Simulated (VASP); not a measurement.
# Cu2O (Cuprite): the relaxed cell at several levels, part 3 of 3

Which functional gives the lattice of Cu2O (Cuprite) as experiment finds it, and is a dearer one worth its cost? The start is a cell from a database of measured crystal structures.

VASP 6.6.1, plane waves and PAW; the level of theory is named at each step.

Still holding for the runs below: This run has no spin polarisation, although Cu can carry a moment.

So far. Step 4 (Relaxation with PBE): It ends at 13.33 Å³/atom, +3.5 % from the start, with 0.03 GPa left. The conventional cell has a = 4.309 Å. Step 5 (Relaxation with r2SCAN): It ends at 12.86 Å³/atom, -0.2 % from the start, with -0.02 GPa left. The conventional cell has a = 4.257 Å.

The database entry behind the starting cell differs from later determinations by our own check (0.1 to 0.3 % short, probably kX units), so it need not match the best structure at ambient conditions.

**6. Relaxation with PBE + D3(BJ)**

This step: PBE with D3(BJ); plane waves and PAW (Cu, O) (VASP 6.6.1).

A dispersion term adds the long-range attraction that semilocal functionals lack. D3 with Becke-Johnson damping keeps a finite attraction at short range.

Contents of INCAR:

```
SYSTEM = Cu2O
PREC = Accurate
ENCUT = 560
EDIFF = 1E-06
NELM = 100
ISMEAR = -1
SIGMA = 0.05
LREAL = .FALSE.
ALGO = Normal
GGA = PE
IVDW = 12
NBANDS = 34
LASPH = .TRUE.
LORBIT = 11
LWAVE = .FALSE.
LCHARG = .FALSE.
KPAR = 4
IBRION = 2
NSW = 60
ISIF = 3
EDIFFG = -0.01
```

Contents of POSCAR:

```
Cu2O
1.0
    4.2600000000      0.0000000000      0.0000000000
    0.0000000000      4.2600000000      0.0000000000
    0.0000000000      0.0000000000      4.2600000000
Cu O
4 2
Direct
    0.2500000000      0.2500000000      0.2500000000
    0.2500000000      0.7500000000      0.7500000000
    0.7500000000      0.7500000000      0.2500000000
    0.7500000000      0.2500000000      0.7500000000
    0.0000000000      0.0000000000      0.0000000000
    0.5000000000      0.5000000000      0.5000000000
```

Contents of KPOINTS:

```
Automatic mesh
0
Gamma
5 5 5
0 0 0
```

PAW data sets: Cu and O (PBE family, release 64).

On the command line:

```bash
mpirun -np 4 vasp_std
```

Numbers of over 12 decimals in the logs are rounded to 6 here.

The log of the run:

```text
[... set-up lines as in an earlier step ...]
 entering main loop
       N       E                     dE             d eps       ncg     rms          rms(c)
[... 15 cycles as in an earlier step ...]
   1 F= -.29105215E+02 E0= -.29105159E+02  d E =-.291052E+02
[...]
reached required accuracy - stopping structural energy minimisation
```

Elapsed: 6.2 s, on 4 MPI ranks of Intel Xeon 6975P-C (Granite Rapids), shared host; peak memory 0.85 GiB.

Parts of OUTCAR (step 6):

```text
 Edisp (eV)   -1.85151

  Total       0.05779     0.05779     0.05779    -0.00000     0.00000     0.00000
  in kB       1.19769     1.19769     1.19769    -0.00000     0.00000     0.00000
  external pressure =        1.20 kB  Pullay stress =        0.00 kB

 POSITION                                       TOTAL-FORCE (eV/Angst)
 -----------------------------------------------------------------------------------
      1.06500      1.06500      1.06500        -0.000000      0.000000     -0.000000
      1.06500      3.19500      3.19500         0.000000     -0.000000     -0.000000
      3.19500      3.19500      1.06500         0.000000      0.000000      0.000000
      3.19500      1.06500      3.19500        -0.000000     -0.000000      0.000000
      0.00000      0.00000      0.00000         0.000000      0.000000     -0.000000
      2.13000      2.13000      2.13000         0.000000      0.000000     -0.000000
 -----------------------------------------------------------------------------------
    total drift:                                0.000000      0.000000      0.000000

  FREE ENERGIE OF THE ION-ELECTRON SYSTEM (eV)
  ---------------------------------------------------
  free  energy   TOTEN  =       -29.1052153044 eV

  energy  without entropy=      -29.1051024126  energy(sigma->0) =      -29.10515886

[... 2 parts as in an earlier step ...]

[... 2 further parts left out ...]
[key lines of the parts left out:]
E-fermi :   5.0859
```

It ends at 12.88 Å³/atom, under 0.05 % from the start, with 0.12 GPa left. The conventional cell has a = 4.260 Å. Against plain PBE, the dispersion term moves a by -1.1 %.

**7. Relaxation with r2SCAN + rVV10**

This step: r2SCAN with rVV10; plane waves and PAW (Cu, O) (VASP 6.6.1).

LUSE_VDW switches on a nonlocal correlation term for dispersion.

INCAR: that of step 6 with these lines changed.

```diff
@@ -9,6 +9,9 @@
 ALGO = Normal
-GGA = PE
-IVDW = 12
+METAGGA = R2SCAN
+LUSE_VDW = .TRUE.
+IVDW_NL = 2
+BPARAM = 11.95
+CPARAM = 0.0093
+LASPH = .TRUE.
 NBANDS = 34
-LASPH = .TRUE.
 LORBIT = 11
```

POSCAR is that of step 6.

KPOINTS is that of step 6.

On the command line:

```bash
mpirun -np 4 vasp_std
```

The log of the run:

```text
[banner, memory and clock lines left out]
running    4 mpi-ranks, on    1 nodes
[...]
|                                                                             |
|               ----> ADVICE to this user running VASP <----                  |
|                                                                             |
|     You have switched on vdW-DFT.                                           |
|     This routine was written and supplied by Jiri Klimes. We recommend      |
|     that you carefully read and cite the following publications:            |
|       J. Klimes, D.R. Bowler, A. Michelides                                 |
|          J. Phys.: Cond Matt. 22 022201 (2010)                              |
|       J. Klimes, D.R. Bowler, A. Michelides                                 |
|          Phys. Rev. B. 83, 195131 (2011)                                    |
|     and references therein.                                                 |
|                                                                             |

[...]
DAV:   7    -0.565551340260E+02    0.16769E-05   -0.49147E-05   910   0.481E-02    0.494E-03
Total rVV10 correction in eV:      1.6508282    59.7069913
Total rVV10 correction in eV:      1.6508282    59.7069913
Total rVV10 correction in eV:      1.6508282    59.7069913
Total rVV10 correction in eV:      1.6508282    59.7069913
DAV:   8    -0.565551358326E+02   -0.18066E-05   -0.56617E-06   752   0.190E-02    0.453E-03
Total rVV10 correction in eV:      1.6508085    59.7069913
Total rVV10 correction in eV:      1.6508085    59.7069913
Total rVV10 correction in eV:      1.6508085    59.7069913
Total rVV10 correction in eV:      1.6508085    59.7069913
DAV:   9    -0.565551355950E+02    0.23759E-06   -0.87609E-07   372   0.158E-02
Total rVV10 correction in eV:      1.6507932    59.7069913
Total rVV10 correction in eV:      1.6507932    59.7069913
Total rVV10 correction in eV:      1.6507932    59.7069913
Total rVV10 correction in eV:      1.6507932    59.7069913
Total rVV10 correction in eV:      1.6508049    59.7069913
Total rVV10 correction in eV:      1.6508049    59.7069913
Total rVV10 correction in eV:      1.6508049    59.7069913
Total rVV10 correction in eV:      1.6508049    59.7069913
   3 F= -.56555136E+02 E0= -.56555129E+02  d E =-.465116E-02
[...]
reached required accuracy - stopping structural energy minimisation
```

It took 2.2 min on 4 MPI ranks; peak memory 1.6 GiB.

Parts of OUTCAR (step 7):

```text
  Total       -0.0108791     -0.0108791     -0.0108791     -0.0000000      0.0000000     -0.0000000
  in kB       -0.2282667     -0.2282667     -0.2282667     -0.0000000      0.0000000     -0.0000000
  external PRESSURE =      -0.2282667 kB  Pullay stress =       0.0000000 kB

 POSITION                                       TOTAL-FORCE (eV/Angst)
 -----------------------------------------------------------------------------------
      1.06062      1.06062      1.06062        -0.000000     -0.000000      0.000000
      1.06062      3.18186      3.18186         0.000000      0.000000      0.000000
      3.18186      3.18186      1.06062         0.000000      0.000000      0.000000
      3.18186      1.06062      3.18186        -0.000000     -0.000000     -0.000000
     -0.00000     -0.00000      0.00000         0.000000      0.000000     -0.000000
      2.12124      2.12124      2.12124         0.000000      0.000000     -0.000000
 -----------------------------------------------------------------------------------
    total drift:                                0.000000      0.000000      0.000000

  FREE ENERGIE OF THE ION-ELECTRON SYSTEM (eV)
  ---------------------------------------------------
  free  energy   TOTEN  =       -56.5551355950 eV

  energy  without entropy=      -56.5551222616  energy(sigma->0) =      -56.55512893

[... 2 parts as in an earlier step ...]

[... 2 further parts left out ...]
[key lines of the parts left out:]
E-fermi :   5.1487
```

It ends at 12.73 Å³/atom, -1.2 % from the start, with -0.02 GPa left. The conventional cell has a = 4.242 Å. Against plain r2SCAN, the dispersion term moves a by -0.3 %.

**8. Relaxation with PBE + TS**

This step: PBE with TS; plane waves and PAW (Cu, O) (VASP 6.6.1).

The Tkatchenko-Scheffler scheme scales free-atom polarisabilities by Hirshfeld volumes.

INCAR: that of step 7 with these lines changed.

```diff
@@ -9,9 +9,6 @@
 ALGO = Normal
-METAGGA = R2SCAN
-LUSE_VDW = .TRUE.
-IVDW_NL = 2
-BPARAM = 11.95
-CPARAM = 0.0093
+GGA = PE
+IVDW = 20
+NBANDS = 34
 LASPH = .TRUE.
-NBANDS = 34
 LORBIT = 11
```

POSCAR is that of step 7.

KPOINTS is that of step 7.

On the command line:

```bash
mpirun -np 4 vasp_std
```

The log of the run:

```text
[... set-up lines as in an earlier step ...]
 entering main loop
       N       E                     dE             d eps       ncg     rms          rms(c)
[... 15 cycles as in an earlier step ...]
 augmentation electrons   56.044668
 total        electrons   56.044668
 augmentation electrons   191.127906599995
 total        electrons   191.127906599995
 augmentation electrons   29.531156
 soft         electrons   26.513510
 total        electrons   56.044666
 translations:           2           2           2
   1 F= -.28787954E+02 E0= -.28787897E+02  d E =-.287880E+02
[...]
N       E                     dE             d eps       ncg     rms          rms(c)
DAV:   1    -0.272818784274E+02   -0.28170E-01   -0.31865E-01   796   0.943E+00    0.116E+00
DAV:   2    -0.272693239401E+02    0.12554E-01   -0.19248E-01   804   0.816E+00    0.513E-01
DAV:   3    -0.272622985614E+02    0.70254E-02   -0.36714E-02   832   0.413E+00    0.192E-01
DAV:   4    -0.272618750695E+02    0.42349E-03   -0.74716E-04  1010   0.456E-01    0.102E-01
DAV:   5    -0.272617093112E+02    0.16576E-03   -0.38968E-04  1174   0.380E-01    0.402E-02
DAV:   6    -0.272616778087E+02    0.31502E-04   -0.14107E-04  1048   0.149E-01    0.733E-03
DAV:   7    -0.272616789234E+02   -0.11147E-05   -0.14091E-05   726   0.238E-02    0.333E-03
DAV:   8    -0.272616796601E+02   -0.73672E-06   -0.47976E-07   384   0.927E-03
 augmentation electrons   56.043635
 total        electrons   56.043635
 augmentation electrons   191.652549298654
 total        electrons   191.652549298654
 augmentation electrons   29.533053
 soft         electrons   26.510579
 total        electrons   56.043633
 translations:           2           2           2
   2 F= -.28788056E+02 E0= -.28787995E+02  d E =-.102229E-03
 trial-energy change:   -0.000102  1 .order   -0.000320   -0.000776    0.000136
 step:   0.4927(harm=  0.8511)  dis= 0.00000  next Energy=   -28.788119 (dE=-0.165E-03)
 reached required accuracy - stopping structural energy minimisation
```

Wall time 15 s (4 MPI ranks); peak memory 0.87 GiB.

OUTCAR, selected parts (step 8):

```text
  Edisp (eV):   -1.52638

  Total      -0.03137    -0.03137    -0.03137    -0.00000     0.00000     0.00000
  in kB      -0.64730    -0.64730    -0.64730    -0.00000     0.00000     0.00000
  external pressure =       -0.65 kB  Pullay stress =        0.00 kB

 POSITION                                       TOTAL-FORCE (eV/Angst)
 -----------------------------------------------------------------------------------
      1.06654      1.06654      1.06654         0.000000     -0.000000     -0.000000
      1.06654      3.19961      3.19961        -0.000000     -0.000000      0.000000
      3.19961      3.19961      1.06654        -0.000000      0.000000     -0.000000
      3.19961      1.06654      3.19961         0.000000      0.000000      0.000000
     -0.00000      4.26614      4.26614         0.000000     -0.000000      0.000000
      2.13307      2.13307      2.13307         0.000000     -0.000000      0.000000
 -----------------------------------------------------------------------------------
    total drift:                                0.000000      0.000000      0.000000

  FREE ENERGIE OF THE ION-ELECTRON SYSTEM (eV)
  ---------------------------------------------------
  free  energy   TOTEN  =       -28.7880560885 eV

  energy  without entropy=      -28.7879331157  energy(sigma->0) =      -28.78799460

[... 2 parts as in an earlier step ...]

[... 2 further parts left out ...]
[key lines of the parts left out:]
E-fermi :   5.0325
```

It ends at 12.94 Å³/atom, +0.4 % from the start, with -0.06 GPa left. The conventional cell has a = 4.266 Å. Against plain PBE, the dispersion term moves a by -1.0 %.

**9. Relaxation with optB86b-vdW**

This step: optB86b-vdW; plane waves and PAW (Cu, O) (VASP 6.6.1).

optB86b-vdW pairs nonlocal correlation with a less repulsive exchange of B86b form.

INCAR: that of step 8 with these lines changed.

```diff
@@ -9,6 +9,9 @@
 ALGO = Normal
-GGA = PE
-IVDW = 20
+GGA = MK
+AGGAC = 0
+LUSE_VDW = .TRUE.
+PARAM1 = 0.1234
+PARAM2 = 1
+LASPH = .TRUE.
 NBANDS = 34
-LASPH = .TRUE.
 LORBIT = 11
```

POSCAR is that of step 8.

KPOINTS is that of step 8.

On the command line:

```bash
mpirun -np 4 vasp_std
```

The log of the run:

```text
[banner, memory and clock lines left out]
running    4 mpi-ranks, on    1 nodes
[...]
[... a notice as in an earlier step ...]

 [... a notice as in an earlier step ...]

 LDA part: xc-table for (Slater+PW92), standard interpolation
 POSCAR, INCAR and KPOINTS ok, starting setup
[...]
entering main loop
       N       E                     dE             d eps       ncg     rms          rms(c)
DAV:   1     0.558465903593E+03    0.55847E+03   -0.26846E+04   680   0.278E+03
DAV:   2     0.797675922144E+02   -0.47870E+03   -0.46430E+03   680   0.489E+02
DAV:   3    -0.123228892732E+02   -0.92090E+02   -0.88578E+02   960   0.235E+02
DAV:   4    -0.188786479609E+02   -0.65558E+01   -0.64701E+01  1050   0.679E+01
[...]
DAV:  13    -0.129470163867E+02   -0.13585E-04   -0.17680E-04   932   0.151E-01    0.929E-03
DAV:  14    -0.129470149407E+02    0.14459E-05   -0.11995E-05   856   0.731E-02    0.302E-03
DAV:  15    -0.129470148087E+02    0.13206E-06   -0.58732E-07   424   0.162E-02
[...]
DAV:   9    -0.129490360077E+02   -0.43297E-06   -0.56670E-07   380   0.103E-02
   2 F= -.12949036E+02 E0= -.12948988E+02  d E =-.202120E-02
 trial-energy change:   -0.002021  1 .order   -0.001864   -0.006227    0.002498
 step:   0.7347(harm=  0.7137)  dis= 0.00000  next Energy=   -12.949365 (dE=-0.235E-02)
[...]
N       E                     dE             d eps       ncg     rms          rms(c)
DAV:   1    -0.129607857878E+02   -0.11750E-01   -0.17938E-01   800   0.702E+00    0.875E-01
DAV:   2    -0.129538874071E+02    0.68984E-02   -0.11181E-01   802   0.621E+00    0.396E-01
DAV:   3    -0.129496834489E+02    0.42040E-02   -0.21484E-02   798   0.318E+00    0.140E-01
DAV:   4    -0.129494616319E+02    0.22182E-03   -0.45922E-04  1042   0.319E-01    0.767E-02
DAV:   5    -0.129493724578E+02    0.89174E-04   -0.25284E-04  1176   0.303E-01    0.344E-02
DAV:   6    -0.129493496937E+02    0.22764E-04   -0.97575E-05  1044   0.128E-01    0.592E-03
DAV:   7    -0.129493501698E+02   -0.47601E-06   -0.10327E-05   678   0.202E-02    0.235E-03
DAV:   8    -0.129493498046E+02    0.36516E-06   -0.38269E-07   364   0.770E-03
   3 F= -.12949350E+02 E0= -.12949305E+02  d E =-.233500E-02
[...]
reached required accuracy - stopping structural energy minimisation
```

It took 1.7 min on 4 MPI ranks; peak memory 1.9 GiB.

From OUTCAR (step 9):

```text
  Total       -0.0166423     -0.0166423     -0.0166423     -0.0000000      0.0000000      0.0000000
  in kB       -0.3418138     -0.3418138     -0.3418138     -0.0000000      0.0000000      0.0000000
  external PRESSURE =      -0.3418138 kB  Pullay stress =       0.0000000 kB

 POSITION                                       TOTAL-FORCE (eV/Angst)
 -----------------------------------------------------------------------------------
      1.06820      1.06820      1.06820         0.000000     -0.000000      0.000000
      1.06820      3.20459      3.20459        -0.000000     -0.000000      0.000000
      3.20459      3.20459      1.06820        -0.000000      0.000000     -0.000000
      3.20459      1.06820      3.20459         0.000000      0.000000     -0.000000
     -0.00000      0.00000      0.00000         0.000000     -0.000000      0.000000
      2.13639      2.13639      2.13639        -0.000000     -0.000000      0.000000
 -----------------------------------------------------------------------------------
    total drift:                                0.000000      0.000000      0.000000

  FREE ENERGIE OF THE ION-ELECTRON SYSTEM (eV)
  ---------------------------------------------------
  free  energy   TOTEN  =       -12.9493498046 eV

  energy  without entropy=      -12.9492595849  energy(sigma->0) =      -12.94930469

[... 2 parts as in an earlier step ...]

[... 2 further parts left out ...]
[key lines of the parts left out:]
E-fermi :   4.8224
```

It ends at 13.00 Å³/atom, +0.9 % from the start, with -0.03 GPa left. The conventional cell has a = 4.273 Å.

**10. The cells as a table**

This step: relaxed cells at several levels; plane waves and PAW (VASP 6.6.1).

Derived from the runs above.

Lengths are those of the conventional cell; cost is the wall time of each run, as given at its step, times its ranks, without the set-up around it. Results by level, by row:

```tsv
level	volume (Å³/atom)	change from the start (%)	a (Å)	cost (core minutes)
LDA	12.19	-5.4	4.182	0.733
PBEsol	12.64	-1.9	4.233	0.907
PBE	13.33	3.5	4.309	0.96
r2SCAN	12.86	-0.2	4.257	1.93
PBE + D3(BJ)	12.88	0	4.26	0.413
r2SCAN + rVV10	12.73	-1.2	4.242	9
PBE + TS	12.94	0.4	4.266	0.973
optB86b-vdW	13	0.9	4.273	6.87
```

**11. Results**

| Quantity | Value |
| --- | --- |
| volume, LDA | 12.19 Å³/atom |
| volume, PBEsol | 12.64 Å³/atom |
| volume, PBE | 13.33 Å³/atom |
| volume, r2SCAN | 12.86 Å³/atom |
| volume, PBE + D3(BJ) | 12.88 Å³/atom |
| volume, r2SCAN + rVV10 | 12.73 Å³/atom |
| volume, PBE + TS | 12.94 Å³/atom |
| volume, optB86b-vdW | 13.00 Å³/atom |

In words: For Cu2O (Cuprite) the levels give volumes between 12.19 Å³/atom (LDA) and 13.33 Å³/atom (PBE), a spread of 9.4 %, while the cost of the finished runs spans a factor of 22. Within 1 % of experiment on every length: PBEsol, PBE, r2SCAN, PBE + D3(BJ), r2SCAN + rVV10, PBE + TS and optB86b-vdW. The nearest, PBE + TS, took 2.4 times the core time of PBE + D3(BJ) and lowers the largest miss from 0.19 to 0.04 %. Thermal and zero-point expansion, often some tenths of a per cent in length, bear on this order: with the measured lengths lowered by an assumed 0.4 % the nearest becomes r2SCAN. The costs hold the number of ionic steps as well as the price of the functional. The closing table has room for seven levels; optB86b-vdW stands in the table of levels alone. Adding D3(BJ) to PBE changes the volume by -3.4 % (a by -1.1 %). Adding rVV10 to r2SCAN changes the volume by -1.0 % (a by -0.3 %). Adding TS to PBE changes the volume by -3.0 % (a by -1.0 %). Within 0.02 Å all end in space group Pn-3m; the runs can't lower the symmetry of the start. Magnetism was not tested. Each is a single relaxation on the plane waves of the start cell, so larger changes of volume carry a basis-set error that was not tested here.

Calculation against experiment:

```
              quantity  measured             LDA          PBEsol             PBE          r2SCAN    PBE + D3(BJ)  r2SCAN + rVV10        PBE + TS
lattice constant a (Å)     4.268  4.182 (-2.0 %)  4.233 (-0.8 %)  4.309 (+1.0 %)  4.257 (-0.3 %)  4.260 (-0.2 %)  4.242 (-0.6 %)  4.266 (-0.0 %)
```

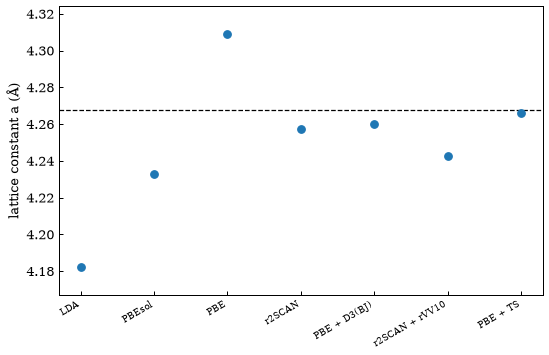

The lattice constant a by level; the dashed line is the measured value.

Measured values from arxiv:1311.4701 (2013).

Verdict: For the lattice constant a, of the levels listed nearest comes PBE + TS (-0.0 %, good agreement) and farthest LDA (-2.0 %, a clear miss). The grades are ours: good and fair within 0.7 and 1.5 % for the lattice constant a. For lattice constants the calculation has a static lattice, without zero-point motion or thermal expansion (measured at up to 293 K).

[Lines on the potential files, build, host, timing and source positions are cut from VASP's logs without a mark.]

[Logs are printed without paths, hosts, clocks, repeated set-up lines and the standing remarks that a program may print on its own settings, such as how far it seeks lower states.]

[Hosts, paths, dates, database ids (printed as entryN), source tags and the programs' standing remarks are cut or masked in the printed files.]

[A measured line is paired with the nearest computed mode of its activity, which favours agreement.]

[In band tables of VASP the shares of atoms and orbitals are scaled to a sum of 1 inside the atoms' spheres.]
